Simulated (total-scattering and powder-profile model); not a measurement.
# A simulated diffractometer scan of FeSb₂

FeSb₂ in the orthorhombic space group Pnnm, with a = 5.823 Å, b = 6.523 Å and c = 3.194 Å. The scan is simulated, not measured: kinematic lines for Cu Kα₁ and Kα₂ radiation, an instrument's peak width, crystallites of 40 nm and a microstrain of 0.1 %, a background and counting noise; each point is the mean of five steps.

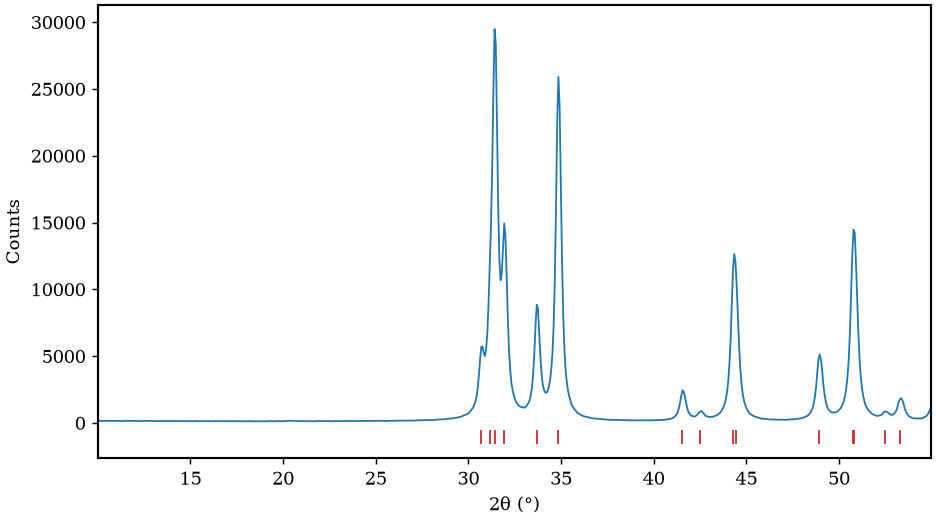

The ticks mark the lines that reach 0.4 % of the strongest. Of the 13 that reach 3 % of the strongest, ten form maxima of their own and three merge with neighbours. The highest peak, at 31.43°, is (120) with d = 2.845 Å. Kα₂ sets a second peak of half the height beside each line, 0.14° higher for (131) at 53.3°, where a line is 0.36° wide, so that the two merge.
